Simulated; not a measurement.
# AlP (singlet): the correlation ladder at distance Al1–P2 = 2.566 Å, cc-pVDZ

How much of the correlation energy of AlP (singlet) does each wave-function method recover here?

Program: an electronic-structure code, Gaussian basis. Level of theory: cc-pVDZ, core rule «outside noble gas», up to 10 orbitals frozen. These are calculated values, not measurements.

To be run: UHF; CCSD(T) on RHF; CCSD(T) on UHF; BCCD(T) on RHF; CISD; CCSDT(Q) on RHF; CCSDT(Q) on UHF; CCSDTQ on RHF; CASSCF and MRCISD+Q, 2 electrons in 2 orbitals; CASSCF and NEVPT2, 2 electrons in 2 orbitals; CASSCF and MRCISD+Q, 8 electrons in 8 orbitals; CASSCF and MRCISD+Q(relaxed), 8 electrons in 8 orbitals; CASSCF and NEVPT2, 8 electrons in 8 orbitals.

32 further runs of the same task are left out: 6 for a known fault of the program, 21 that didn't finish, 5 set aside as unsound or not needed.

## 1. The geometry

The geometry derives from a PBE0/def2-TZVP stationary point (not a proven minimum). One bond is set to the value named and the two fragments are kept rigid.

2 atoms, charge 0, spin multiplicity 1.

Atoms are counted from 1 here; the program's logs count them from 0.

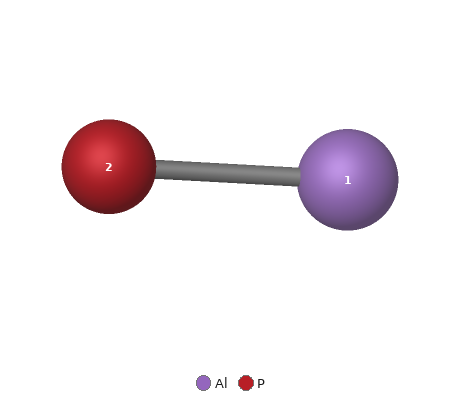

The geometry (aluminium purple, phosphorus red); atoms are numbered from 1 in the order of the file.

In the tables R marks a restricted determinant and U an unrestricted one; 'pair' is the active space of 2 electrons in 2 orbitals; 'valence' is the active space of 8 electrons in 8 orbitals; energies count from the table's Hartree-Fock row.

## 2. UHF

The input, in.yaml:

```yaml
crystal:
  periodic: [false, false, false]
  atoms:
    - {symbol: Al, position_ang: [0.000000, 0.000000, 0.000000]}
    - {symbol: P, position_ang: [0.000000, 0.000000, 2.566000]}
basis:
  gaussian: {orbitals: cc-pVDZ}
magnetization: {spin_polarized: true, initial_magnetization: 0}
hamiltonian: {xc: hf}
output: {orbitals: {seedname: orbitals}}
```

The run is started by

```
$ dft run in.yaml --threads 1 --pin off --events-out ev --progress --plain --max-ram 2393MiB
```

The program printed, shortened:

```text
Functional definition: HF
  name "HF"
  cite "Fock, Z. Phys. 61, 126 (1930) doi:10.1007/BF01340294"
  parent pbe
[...]
374 factors; integrals over basis functions are off by at most 9.5e-4 eV
[...]
mean field -15853.41223762 eV, -582.6021539036 hartree, gradient 1.7e-6 eV, S^2 1.079315; 15 other end points of the search recorded, 0 dependent functions left out
reference -15853.41223762 eV, -582.6021539036 hartree; 14, 14 occupied and 22, 22 virtual orbitals, 374 factors
Total energy: -15853.41223762 eV, -582.6021539036 hartree
```

Run time: 2.4 s. Hardware: 1 thread of Arm Neoverse V1, shared host.

From the report: ⟨S²⟩ of the determinant 1.079 (pure singlet: 0.00). The determinant is far from a pure spin state, so its energy mixes those of several spin states (harmless only where they are near-degenerate, as at dissociation).

The unrestricted solution breaks the spin symmetry, so the restricted determinant is unstable here.

## 3. CCSD(T) on RHF

The input, in.yaml:

```yaml
crystal:
  periodic: [false, false, false]
  atoms:
    - {symbol: Al, position_ang: [0.000000, 0.000000, 0.000000]}
    - {symbol: P, position_ang: [0.000000, 0.000000, 2.566000]}
basis:
  gaussian: {orbitals: cc-pVDZ}
magnetization: {spin_polarized: false}
correlation: {method: ccsd_t, electrons: outside_noble_gas}
```

Launched as before.

The program printed, shortened:

```text
Functional definition: HF
  name "HF"
  cite "Fock, Z. Phys. 61, 126 (1930) doi:10.1007/BF01340294"
  parent pbe
[...]
374 factors; integrals over basis functions are off by at most 9.5e-4 eV
[...]
mean field -15852.06040061 eV, -582.5524748100 hartree, gradient 1.7e-6 eV, S^2 0.000000; 7 other end points of the search recorded, 0 dependent functions left out; unrestricted orbitals would lower it
[...]
determinant -15852.06040061 eV, -582.5524748100 hartree, with singles and doubles -15856.64047327 eV, -582.7207893758 hartree
determinant -15850.83197633 eV, -582.5073310502 hartree, with singles and doubles -15856.07536818 eV, -582.7000221467 hartree
unrestricted determinant -15853.41223282 eV, -582.6021537273 hartree, S^2 1.0793
10 core orbitals not correlated: weight in the atoms' cores, before any rotation towards them, 1.000 or more for the frozen orbitals, at most 0.000 for the correlated occupied ones
reference -15852.06040061 eV, -582.5524748100 hartree; 4, 4 occupied and 22, 22 virtual orbitals, 374 factors
second order -3.51876206 eV of doubles, -0.00000000 eV of singles
cycle   1  -4.58100826 eV  change   -9.4e-4 eV  update   5.8e-3
[...]
cycle  13  -4.59221968 eV  change    4.3e-6 eV  update   3.1e-6
perturbative correction -0.19608630 eV, -0.0072060385 hartree
Total energy: -15856.84870659 eV, -582.7284418090 hartree
```

Wall time 3 s (1 thread of Arm Neoverse V1, shared host).

From the report: correlation -4.7883 eV; T1 0.021; largest double amplitude 0.19.

## 4. CCSD(T) on UHF

Edit in.yaml of step 3 so:

```diff
@@ -7,3 +7,3 @@
   gaussian: {orbitals: cc-pVDZ}
-magnetization: {spin_polarized: false}
+magnetization: {spin_polarized: true, initial_magnetization: 0}
 correlation: {method: ccsd_t, electrons: outside_noble_gas}
```

The command is unchanged.

The program printed, shortened:

```text
Functional definition: HF
  name "HF"
  cite "Fock, Z. Phys. 61, 126 (1930) doi:10.1007/BF01340294"
  parent pbe
[...]
374 factors; integrals over basis functions are off by at most 9.5e-4 eV
[...]
mean field -15853.41223762 eV, -582.6021539036 hartree, gradient 2.7e-10 eV, S^2 1.079315; 30 other end points of the search recorded, 0 dependent functions left out
determinant -15853.41223762 eV, -582.6021539036 hartree, with singles and doubles -15857.48044944 eV, -582.7516579305 hartree
determinant -15853.41221989 eV, -582.6021532521 hartree, with singles and doubles -15857.48048730 eV, -582.7516593219 hartree
determinant -15852.87177492 eV, -582.5822922660 hartree, with singles and doubles -15857.07151753 eV, -582.7366299600 hartree
determinant -15852.79495233 eV, -582.5794690878 hartree, with singles and doubles -15856.97218004 eV, -582.7329793747 hartree
[...]
determinant -15852.79495233 eV, -582.5794690878 hartree, with singles and doubles -15857.01085112 eV, -582.7344005108 hartree
determinant -15852.78725209 eV, -582.5791861092 hartree, with singles and doubles -15857.05198803 eV, -582.7359122644 hartree
[...]
10 core orbitals not correlated: weight in the atoms' cores, before any rotation towards them, 1.000 or more for the frozen orbitals, at most 0.000 for the correlated occupied ones
reference -15853.41221989 eV, -582.6021532520 hartree; 4, 4 occupied and 22, 22 virtual orbitals, 374 factors
second order -3.03187567 eV of doubles, -0.00000000 eV of singles
cycle   1  -4.09579950 eV  change    1.5e-6 eV  update   1.7e-4
[...]
cycle   6  -4.09579692 eV  change    2.4e-7 eV  update   8.7e-6
perturbative correction -0.20309702 eV, -0.0074636779 hartree
WARN: the results are in doubt because among natural orbitals the method converges to other amplitudes
Total energy: -15857.71111383 eV, -582.7601346907 hartree
In doubt: among natural orbitals the method converges to other amplitudes
```

Wall time 14 s (1 thread of Arm Neoverse V1, shared host).

From the report: ⟨S²⟩ of the determinant 1.079 (pure singlet: 0.00); correlation -4.2989 eV; T1 0.047; largest double amplitude 0.12. The determinant is far from a pure spin state, so its energy mixes those of several spin states (harmless only where they are near-degenerate, as at dissociation). Mind the lines of doubt at the end of the log.

## 5. BCCD(T) on RHF

The input, in.yaml:

```yaml
crystal:
  periodic: [false, false, false]
  atoms:
    - {symbol: Al, position_ang: [0.000000, 0.000000, 0.000000]}
    - {symbol: P, position_ang: [0.000000, 0.000000, 2.566000]}
basis:
  gaussian: {orbitals: cc-pVDZ}
magnetization: {spin_polarized: false}
correlation: {method: bccd_t, electrons: outside_noble_gas}
```

The command is unchanged.

The program printed, shortened:

```text
Functional definition: HF
  name "HF"
  cite "Fock, Z. Phys. 61, 126 (1930) doi:10.1007/BF01340294"
  parent pbe
[...]
374 factors; integrals over basis functions are off by at most 9.5e-4 eV
[...]
mean field -15852.06040061 eV, -582.5524748100 hartree, gradient 1.7e-6 eV, S^2 0.000000; 7 other end points of the search recorded, 0 dependent functions left out; unrestricted orbitals would lower it
[...]
determinant -15852.06040061 eV, -582.5524748100 hartree, with singles and doubles -15856.64047327 eV, -582.7207893758 hartree
determinant -15850.83197633 eV, -582.5073310502 hartree, with singles and doubles -15856.07536818 eV, -582.7000221467 hartree
unrestricted determinant -15853.41223282 eV, -582.6021537273 hartree, S^2 1.0793
10 core orbitals not correlated: weight in the atoms' cores, before any rotation towards them, 1.000 or more for the frozen orbitals, at most 0.000 for the correlated occupied ones
reference -15852.06040061 eV, -582.5524748100 hartree; 4, 4 occupied and 22, 22 virtual orbitals, 374 factors
second order -3.51876206 eV of doubles, -0.00000000 eV of singles
cycle   1  -4.57187734 eV  change    8.2e-3 eV  update   9.7e-3
[...]
cycle  13  -4.58112669 eV  change    2.0e-7 eV  update   5.5e-6
perturbative correction -0.20544932 eV, -0.0075501233 hartree
Total energy: -15856.84697662 eV, -582.7283782339 hartree
```

Wall time 3.1 s (1 thread of Arm Neoverse V1, shared host).

From the report: correlation -4.7866 eV; largest double amplitude 0.19.

## 6. CISD

The input, in.yaml:

```yaml
crystal:
  periodic: [false, false, false]
  atoms:
    - {symbol: Al, position_ang: [0.000000, 0.000000, 0.000000]}
    - {symbol: P, position_ang: [0.000000, 0.000000, 2.566000]}
basis:
  gaussian: {orbitals: cc-pVDZ}
correlation: {active_space: {ras: {orbitals: [4, 0, 22], electrons: 8, max_holes: 2, max_particles: 2}, fixed_orbitals: true}}
```

Launched as before.

The program printed:

```text
Functional definition: HF
  name "HF"
  cite "Fock, Z. Phys. 61, 126 (1930) doi:10.1007/BF01340294"
  parent pbe
  exchange = exact_x
  correlation = 0
374 factors; integrals over basis functions are off by at most 9.5e-4 eV
mean field evaluation 1: about -15848.3100 eV, gradient 1.9e1 eV
mean field evaluation 2: about -15848.3122 eV, gradient 1.9e1 eV
mean field evaluation 4: about -15850.7717 eV, gradient 1.7e0 eV
mean field evaluation 8: about -15850.8317 eV, gradient 1.1e-1 eV
mean field evaluation 16: about -15851.8262 eV, gradient 5.1e0 eV
mean field evaluation 32: about -15850.8320 eV, gradient 4.5e-7 eV
mean field evaluation 64: about -15850.8320 eV, gradient 2.7e-6 eV
mean field evaluation 96: about -15850.8338 eV, gradient 1.3e-1 eV
mean field -15852.06040061 eV, -582.5524748100 hartree, gradient 1.7e-6 eV, S^2 0.000000; 7 other end points of the search recorded, 0 dependent functions left out
reference -15852.06040061 eV, -582.5524748100 hartree; 14, 14 occupied and 22, 22 virtual orbitals, 374 factors
state -15856.22676899 eV, -582.7055860239 hartree
Total energy: -15856.22676899 eV, -582.7055860239 hartree
```

Wall time 1.2 s (1 thread of Arm Neoverse V1, shared host).

From the report: 2,923 determinants.

## 7. CCSDT(Q) on RHF

The input, in.yaml:

```yaml
crystal:
  periodic: [false, false, false]
  atoms:
    - {symbol: Al, position_ang: [0.000000, 0.000000, 0.000000]}
    - {symbol: P, position_ang: [0.000000, 0.000000, 2.566000]}
basis:
  gaussian: {orbitals: cc-pVDZ}
magnetization: {spin_polarized: false}
correlation: {method: ccsdt_q, electrons: outside_noble_gas}
```

Same command.

The program printed, shortened:

```text
Functional definition: HF
  name "HF"
  cite "Fock, Z. Phys. 61, 126 (1930) doi:10.1007/BF01340294"
  parent pbe
[...]
657 factors; integrals over basis functions are off by at most 2.0e-7 eV
[...]
mean field -15852.06040996 eV, -582.5524751535 hartree, gradient 1.6e-6 eV, S^2 0.000000; 7 other end points of the search recorded, 0 dependent functions left out; unrestricted orbitals would lower it
[...]
determinant -15852.06040996 eV, -582.5524751535 hartree, with singles and doubles -15856.64050666 eV, -582.7207906028 hartree
determinant -15850.83200221 eV, -582.5073320015 hartree, with singles and doubles -15856.07539736 eV, -582.7000232189 hartree
[...]
unrestricted determinant -15853.41225178 eV, -582.6021544241 hartree, S^2 1.0792
10 core orbitals not correlated: weight in the atoms' cores, before any rotation towards them, 1.000 or more for the frozen orbitals, at most 0.000 for the correlated occupied ones
reference -15852.06040996 eV, -582.5524751535 hartree; 4, 4 occupied and 22, 22 virtual orbitals, 657 factors
second order -3.51880352 eV of doubles, -0.00000000 eV of singles
cycle   1  -4.17029802 eV  change   -6.5e-1 eV  update   1.0e-1
[...]
cycle  35  -4.95328150 eV  change   -8.0e-7 eV  update   3.8e-7
perturbative correction -0.06203131 eV, -0.0022796086 hartree
WARN: these amplitudes may be one of several solutions (largest doubles amplitude 0.76, level shift 0.00 eV)
Total energy: -15857.07572277 eV, -582.7367845000 hartree
```

Run time: 5.5 s. Hardware: 1 thread of Arm Neoverse V1, shared host.

From the report: correlation -5.0153 eV; T1 0.019; largest double amplitude 0.76. The report flags that the cluster equations may have other roots.

## 8. CCSDT(Q) on UHF

Edit in.yaml of step 7 so:

```diff
@@ -7,3 +7,3 @@
   gaussian: {orbitals: cc-pVDZ}
-magnetization: {spin_polarized: false}
+magnetization: {spin_polarized: true, initial_magnetization: 0}
 correlation: {method: ccsdt_q, electrons: outside_noble_gas}
```

Launched as before.

The program printed, shortened:

```text
Functional definition: HF
  name "HF"
  cite "Fock, Z. Phys. 61, 126 (1930) doi:10.1007/BF01340294"
  parent pbe
[...]
657 factors; integrals over basis functions are off by at most 2.0e-7 eV
[...]
mean field -15853.41225215 eV, -582.6021544378 hartree, gradient 3.1e-10 eV, S^2 1.079329; 30 other end points of the search recorded, 0 dependent functions left out
determinant -15853.41225215 eV, -582.6021544378 hartree, with singles and doubles -15857.48047477 eV, -582.7516588614 hartree
determinant -15853.41223441 eV, -582.6021537859 hartree, with singles and doubles -15857.48051232 eV, -582.7516602414 hartree
determinant -15852.87179540 eV, -582.5822930185 hartree, with singles and doubles -15857.07154262 eV, -582.7366308822 hartree
determinant -15852.79497457 eV, -582.5794699051 hartree, with singles and doubles -15856.97220303 eV, -582.7329802196 hartree
[...]
determinant -15852.79497457 eV, -582.5794699051 hartree, with singles and doubles -15857.01087507 eV, -582.7344013909 hartree
determinant -15852.78727373 eV, -582.5791869044 hartree, with singles and doubles -15857.05201340 eV, -582.7359131964 hartree
10 core orbitals not correlated: weight in the atoms' cores, before any rotation towards them, 1.000 or more for the frozen orbitals, at most 0.000 for the correlated occupied ones
reference -15853.41223441 eV, -582.6021537859 hartree; 4, 4 occupied and 22, 22 virtual orbitals, 657 factors
second order -3.03189046 eV of doubles, -0.00000000 eV of singles
cycle   1  -3.65203164 eV  change   -6.2e-1 eV  update   9.3e-2
[...]
cycle  52  -4.58671669 eV  change   -1.2e-7 eV  update   1.6e-7
perturbative correction -0.07684173 eV, -0.0028238813 hartree
WARN: the results are in doubt because among natural orbitals full CI differs from the method by +1.185 eV
Total energy: -15858.07579283 eV, -582.7735363965 hartree
In doubt: among natural orbitals full CI differs from the method by +1.185 eV
```

Wall time 29 s (1 thread of Arm Neoverse V1, shared host).

From the report: ⟨S²⟩ of the determinant 1.079 (pure singlet: 0.00); correlation -4.6636 eV; T1 0.047; largest double amplitude 0.48. The determinant is far from a pure spin state, so its energy mixes those of several spin states (harmless only where they are near-degenerate, as at dissociation). Mind the lines of doubt at the end of the log.

## 9. CCSDTQ on RHF

The input, in.yaml:

```yaml
crystal:
  periodic: [false, false, false]
  atoms:
    - {symbol: Al, position_ang: [0.000000, 0.000000, 0.000000]}
    - {symbol: P, position_ang: [0.000000, 0.000000, 2.566000]}
basis:
  gaussian: {orbitals: cc-pVDZ}
magnetization: {spin_polarized: false}
correlation: {method: ccsdtq, electrons: outside_noble_gas}
```

The command is unchanged.

The program printed, shortened:

```text
Functional definition: HF
  name "HF"
  cite "Fock, Z. Phys. 61, 126 (1930) doi:10.1007/BF01340294"
  parent pbe
[...]
657 factors; integrals over basis functions are off by at most 2.0e-7 eV
[...]
mean field -15852.06040996 eV, -582.5524751535 hartree, gradient 1.6e-6 eV, S^2 0.000000; 7 other end points of the search recorded, 0 dependent functions left out; unrestricted orbitals would lower it
[...]
determinant -15852.06040996 eV, -582.5524751535 hartree, with singles and doubles -15856.64050666 eV, -582.7207906028 hartree
determinant -15850.83200221 eV, -582.5073320015 hartree, with singles and doubles -15856.07539736 eV, -582.7000232189 hartree
[...]
unrestricted determinant -15853.41225178 eV, -582.6021544241 hartree, S^2 1.0792
10 core orbitals not correlated: weight in the atoms' cores, before any rotation towards them, 1.000 or more for the frozen orbitals, at most 0.000 for the correlated occupied ones
reference -15852.06040996 eV, -582.5524751535 hartree; 4, 4 occupied and 22, 22 virtual orbitals, 657 factors
second order -3.51880352 eV of doubles, -0.00000000 eV of singles
cycle   1  -4.17029802 eV  change   -6.5e-1 eV  update   1.0e-1
[...]
cycle  42  -5.00695135 eV  change    1.3e-7 eV  update   3.1e-7
WARN: these amplitudes may be one of several solutions (largest doubles amplitude 0.87, level shift 0.00 eV)
Total energy: -15857.06736131 eV, -582.7364772217 hartree
```

Wall time 58 s (1 thread of Arm Neoverse V1, shared host); peak memory 0.25 GiB.

From the report: correlation -5.0070 eV; T1 0.019; largest double amplitude 0.87. The report flags that the cluster equations may have other roots.

## 10. CASSCF and MRCISD+Q, 2 electrons in 2 orbitals

Edit in.yaml of step 9 so:

```diff
@@ -7,3 +7,2 @@
   gaussian: {orbitals: cc-pVDZ}
-magnetization: {spin_polarized: false}
-correlation: {method: ccsdtq, electrons: outside_noble_gas}
+correlation: {method: fic_mrcisd_q, electrons: outside_noble_gas, active_space: {window: {electrons: 2, orbitals: 2}}}
```

The command is unchanged.

The program printed, shortened:

```text
Functional definition: HF
  name "HF"
  cite "Fock, Z. Phys. 61, 126 (1930) doi:10.1007/BF01340294"
  parent pbe
[...]
374 factors; integrals over basis functions are off by at most 9.5e-4 eV
[...]
mean field -15852.06040061 eV, -582.5524748100 hartree, gradient 1.7e-6 eV, S^2 0.000000; 7 other end points of the search recorded, 0 dependent functions left out; unrestricted orbitals would lower it
reference -15852.06040061 eV, -582.5524748100 hartree; 14, 14 occupied and 22, 22 virtual orbitals, 374 factors
state -15852.60097158 eV, -582.5723404267 hartree
contracted CI cycle   1: correlation 0.00000000 eV, 0.0000000000 hartree, residual 1.25e1 eV
contracted CI cycle   2: correlation -3.81836322 eV, -0.1403222600 hartree, residual 2.09e0 eV
contracted CI cycle   3: correlation -3.95432985 eV, -0.1453189416 hartree, residual 5.87e-1 eV
[...]
contracted CI cycle   8: correlation -3.80190647 eV, -0.1397174857 hartree, residual 3.74e-2 eV
contracted CI cycle   9: correlation -3.80195879 eV, -0.1397194085 hartree, residual 1.91e-2 eV
contracted CI cycle  10: correlation -3.80197199 eV, -0.1397198937 hartree, residual 9.86e-3 eV
contracted CI cycle  11: correlation -3.80197715 eV, -0.1397200832 hartree, residual 6.68e-3 eV
contracted CI cycle  12: correlation -3.80197920 eV, -0.1397201584 hartree, residual 3.56e-3 eV
contracted CI cycle  13: correlation -3.80197969 eV, -0.1397201764 hartree, residual 1.60e-3 eV
contracted CI cycle  14: correlation -3.80197977 eV, -0.1397201797 hartree, residual 5.90e-4 eV
state -15852.52321153 eV, -582.5694827976 hartree; corrected -15856.83249291 eV, -582.7278459673 hartree
state -15852.60097158 eV, -582.5723404267 hartree; corrected -15857.06165183 eV, -582.7362674022 hartree
[...]
the orbitals are reached from a further start. From the first start the search ends at -15852.52318385 eV, -582.5694817804 hartree
Total energy: -15857.06165183 eV, -582.7362674022 hartree
```

It took 3.6 s on 1 thread of Arm Neoverse V1, shared host.

From the report: 2 determinants; active occupations 1.00, 1.00.

## 11. CASSCF and NEVPT2, 2 electrons in 2 orbitals

The input, in.yaml:

```yaml
crystal:
  periodic: [false, false, false]
  atoms:
    - {symbol: Al, position_ang: [0.000000, 0.000000, 0.000000]}
    - {symbol: P, position_ang: [0.000000, 0.000000, 2.566000]}
basis:
  gaussian: {orbitals: cc-pVDZ}
correlation: {method: sc_nevpt2, electrons: outside_noble_gas, active_space: {window: {electrons: 2, orbitals: 2}}}
```

The command is unchanged.

The program printed, shortened:

```text
Functional definition: HF
  name "HF"
  cite "Fock, Z. Phys. 61, 126 (1930) doi:10.1007/BF01340294"
  parent pbe
[...]
374 factors; integrals over basis functions are off by at most 9.5e-4 eV
[...]
mean field -15852.06040061 eV, -582.5524748100 hartree, gradient 1.7e-6 eV, S^2 0.000000; 7 other end points of the search recorded, 0 dependent functions left out; unrestricted orbitals would lower it
reference -15852.06040061 eV, -582.5524748100 hartree; 14, 14 occupied and 22, 22 virtual orbitals, 374 factors
state -15852.60097158 eV, -582.5723404267 hartree
state -15852.60097158 eV, -582.5723404267 hartree; corrected -15856.03843291 eV, -582.6986648007 hartree
state -15852.53533628 eV, -582.5699283738 hartree
state -15852.53533628 eV, -582.5699283738 hartree; corrected -15855.62099835 eV, -582.6833243635 hartree
state -15852.60097158 eV, -582.5723404267 hartree; corrected -15856.03843291 eV, -582.6986648007 hartree
state -15852.52321153 eV, -582.5694827976 hartree
state -15852.52321153 eV, -582.5694827976 hartree; corrected -15855.61147900 eV, -582.6829745337 hartree
state -15852.60097158 eV, -582.5723404267 hartree; corrected -15856.03843291 eV, -582.6986648007 hartree
[...]
the orbitals are reached from a further start. From the first start the search ends at -15852.52318385 eV, -582.5694817804 hartree
Total energy: -15856.03843291 eV, -582.6986648007 hartree
```

It took 3.1 s on 1 thread of Arm Neoverse V1, shared host.

From the report: 2 determinants; active occupations 1.00, 1.00.

[end of part 1 of 2]
